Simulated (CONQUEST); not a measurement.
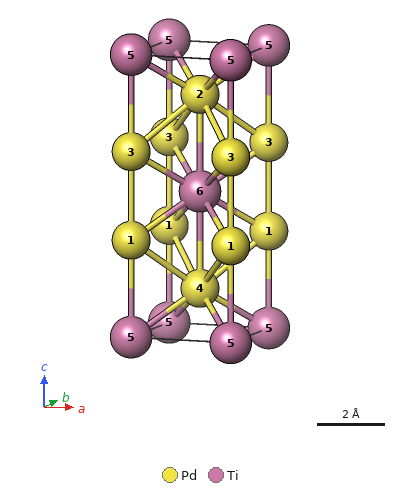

The structure as given in the input (ball-and-stick view of the cell of the calculation, seen slightly off an axis; atoms are numbered from 1 in the order of the input).

Band-structure run, with input and output: TiPd2

TiPd2 (I4/mmm, 6 atoms in the cell), computed with Kohn-Sham DFT of a periodic cell, PBEsol, PseudoDojo NC PBEsol, no spin polarisation (CONQUEST 1.3).

The structure derives from a Materials Project entry. It belongs to a series of runs on one base structure; here: volume scaled by 0.92.

## Input file
```
IO.Title TiPd2
IO.Coordinates coords.dat
IO.FractionalAtomicCoords T
IO.Iprint 2
IO.Iprint_init 1
General.NumberOfSpecies 2
General.PseudopotentialType hamann
AtomMove.TypeOfRun static
AtomMove.FullStress T
Grid.GridCutoff 120
DM.SolutionMethod diagon
Diag.MPMesh F
Diag.kT 0.00367493
minE.SCTolerance 1e-6
Diag.SmearingType 1
Diag.MPOrder 1
SC.MaxIters 100
minE.SelfConsistent F
General.LoadRho T
Diag.KspaceLines T
Diag.NumKptLines 9
Diag.NumKpts 8
IO.writeDOS T
%block ChemicalSpeciesLabel
1 106.420 Pd
2 47.880 Ti
%endblock
%block Diag.KpointLines
0.000000 0.000000 0.000000
0.000000 0.500000 0.000000
0.000000 0.500000 0.000000
0.500000 0.500000 0.000000
0.500000 0.500000 0.000000
0.000000 0.000000 0.000000
0.000000 0.000000 0.000000
0.000000 0.000000 0.500000
0.000000 0.000000 0.500000
0.000000 0.500000 0.500000
0.000000 0.500000 0.500000
0.500000 0.500000 0.500000
0.500000 0.500000 0.500000
0.000000 0.000000 0.500000
0.000000 0.500000 0.000000
0.000000 0.500000 0.500000
0.500000 0.500000 0.000000
0.500000 0.500000 0.500000
%endblock
```

Launch command:
```bash
Conquest (self-consistent run, then this one in the same folder)
```

## Log
```
Simulation cell dimensions:     6.0188 a0 x     6.0188 a0 x    16.1305 a0

      Atomic coordinates (a0)
         Atom         X         Y         Z  Species
            1    0.0000    0.0000    5.5349        1
            2    3.0094    3.0094   13.6002        1
            3    0.0000    0.0000   10.5956        1
            4    3.0094    3.0094    2.5303        1
            5    0.0000    0.0000    0.0000        2
            6    3.0094    3.0094    8.0652        2
    Using
        This calculation includes non-local pseudopotentials,
         with a maximum core radius of      8.22691935

    Job title: TiPd2
    Job to be run: static calculation

    Ground state search:
      Support functions represented with PAO basis
      1:1 PAO to SF mapping
      Non-spin-polarised electrons
      Solving for the K matrix using diagonalisation
      Using order  1 Methfessel-Paxton smearing

    Integration grid size:     32 x   32 x   80

    Integration grid spacing:  0.188 a0 x 0.188 a0 x 0.202 a0

    Number of species:  2
    --------------------------------------------------------
    |   #  mass (au)  Charge (e)  SF Rad (a0)  NSF  Label  |
    --------------------------------------------------------
    |   1    106.420      18.000        7.864   13  Pd     |
    |   2     47.880      12.000        8.469   13  Ti     |
    --------------------------------------------------------

    LibXC version:  6. 2. 2
    Using the GGA functional Perdew, Burke & Ernzerhof SOL
    Using the GGA functional Perdew, Burke & Ernzerhof SOL

           radial cut-off to be used is taken to be max PAO cut-off radius for this species:    7.492897

           greatest ang. mom. for making density from PAOs:  2

           radial cut-off to be used is taken to be max PAO cut-off radius for this species:    8.226919

           greatest ang. mom. for making density from PAOs:  2
    Minimum blocs/proc is     1280. Maximum blocs/proc is     1280
    set_atom_dens: In set_atomic_density, electrons :      96.000000000000
 matrix_size & matrix_size_padH =           78          78

    Screened ion int: energy:    -531.477070167828 Ha

          Harris-Foulkes Energy            :      -660.235237641622689 Ha
          GroundState Energy (kT --> 0)    :      -660.235222554234269 Ha
          Free Energy (E-TS)               :      -660.235215010539946 Ha
          DFT Total Energy                 :      -659.464861136058744 Ha
          Total number of electrons        :        96.000076391622926
      | Number of electrons      =        96.000076
      |* band energy as 2Tr[K.H] =      -120.451901452314729 Ha
      |  screened ion-ion energy =      -531.477070167828401 Ha
      |  Ha correction           =         3.708485910618572 Ha
      |  XC correction           =       -12.014751932098132 Ha
      | GS Energy with kT -> 0   =      -660.235222554234269 Ha
      | Free Energy as E-TS      =      -660.235215010539946 Ha
      |* Harris-Foulkes energy   =      -660.235237641622689 Ha
      |* DFT total energy        =      -659.464861136058744 Ha
      |  estimated accuracy      =        -0.770376505563945 Ha
    get_E_and_F: Change in energy during last step of electronic optimisation:  0.00000E+00

    BIBLIOGRAPHY: Please consider citing the following references in the conquest.bib file

    CONQUEST:         Bowler2002pt, Miyazaki2004, Nakata2020
    Basis:            Bowler2019
    DM:               Bowler:2006xr
    Pseudopotentials: Hamann2013, Bowler2019
    XC references from LibXC:
```

## Results in brief

- outcome: converged
- space group (tolerance 0.01 Å): I4/mmm (139)
- electrons treated: 96
- Fermi energy of the self-consistent step: −6.326 eV
- gap on the band path: 0.00 eV
- hardware: 1 thread of Intel Xeon @ 2.50GHz (Skylake/Cascade Lake), 16 GiB of memory available, shared host
- wall time: 16 s
- peak memory: 0.54 GiB

Points of doubt noted for this run: small atomic basis.
